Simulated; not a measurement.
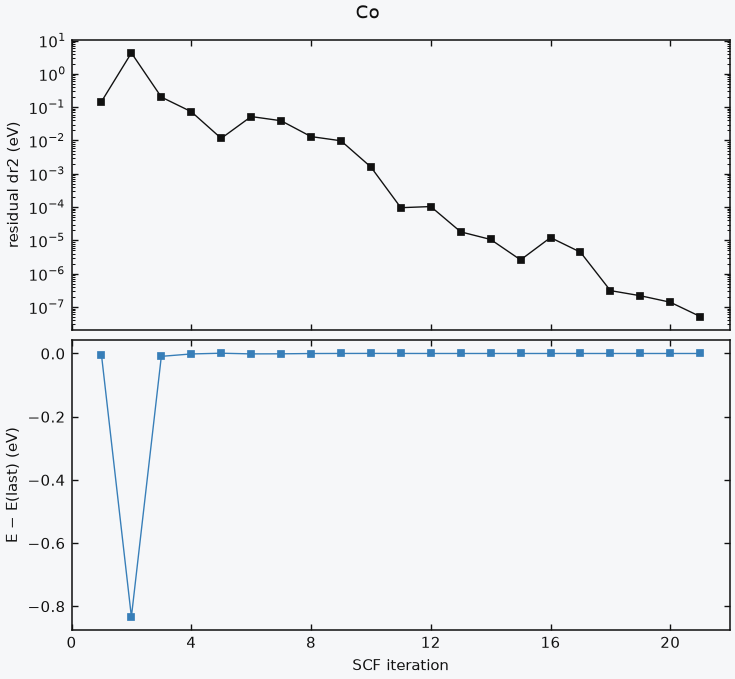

The plot shows the SCF iterations of a calculation: density residual dr2, Harris–Foulkes energy less its last value. The starting density is a sum of atomic densities corrected by a trained network.

Program: an electronic-structure code.

```
crystal:
  lattice:
    - [-1.99181374, 1.99181374, 8.8233]
    - [3.98362747, -3.98362747, 17.6466]
    - [1.99181374, 1.99181374, -8.8233]
  atoms:
    - { symbol: Co, position: [0.0, 0.0, 0.0] }
    - { symbol: Co, position: [0.0, 0.5, 0.0] }
hamiltonian:
  xc: pbe
  pseudopotentials: { kind: paw }
basis:
  ecutwfc: 420
kpoints:
  mp_grid: { grid: [7, 4, 10] }
scf:
  occupations: { method: gaussian, width: 0.05 }
  lower_state_search: "off"
output:
  forces: true
  stress: true
```

Run as:
```bash
dft run input.yaml --threads 2 --pin off --max-ram 5120MiB --backend cpu --events-out ev --progress --plain --runs-dir out
```

Was self-consistency reached?

Answer. It converged, after 21 iterations. The residual falls unevenly and jumps up by a factor of two or more 3 times on the way down, most sharply at step 2 (by a factor of about 30). From the first spectrum the program read the system as a metal and chose the LDOS preconditioner.

Cost: the run behind this (2 atoms in its input) needed 15 s of wall time on 2 threads of Intel Xeon 6975P-C (Granite Rapids), with a peak memory of 0.93 GiB. The host was shared with other jobs. The program was a development build.
